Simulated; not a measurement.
# VOF₂: which moments are parallel?

VOF₂ in the monoclinic space group C2. Collinear spins, PBE+U. Red arrows stand for moments up, blue ones for moments down; the arrows' direction in space is only a way to draw them. Other atoms are drawn small. Thin lines mark a cell that repeats in the calculation.

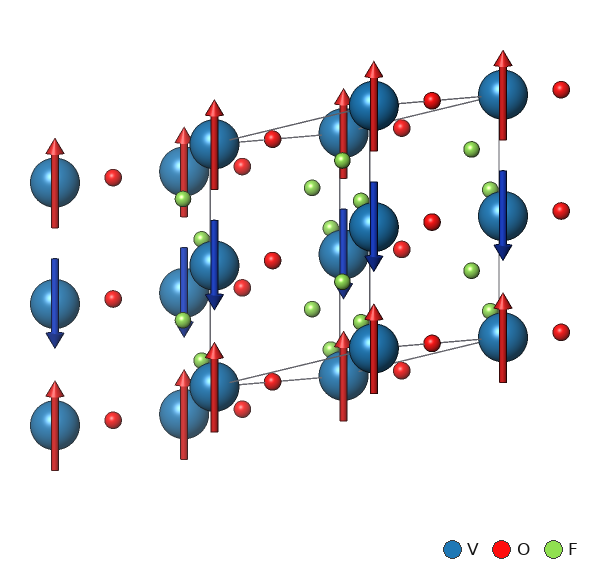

The V atoms carry 0.79 μB each, as the program attributes them to the atoms. Weaker moments, up to 0.14 μB on O, have no arrow. Counted once each, as many moments point up as down, so the order is antiferromagnetic; the picture shows some atoms more than once. Seen from any one V atom, both V at 3.09 Å are antiparallel; both V at 3.73 Å are parallel; all four V at 4.84 Å are antiparallel. Whether this order is the lowest in energy takes runs of other orders to tell.

The run (SCF, PBE+U, spin-polarised, VOF2, 8 atoms, k-mesh 8×8×5, cutoff 420 eV) took 67 s on 2 threads of Arm Neoverse V2, shared host.
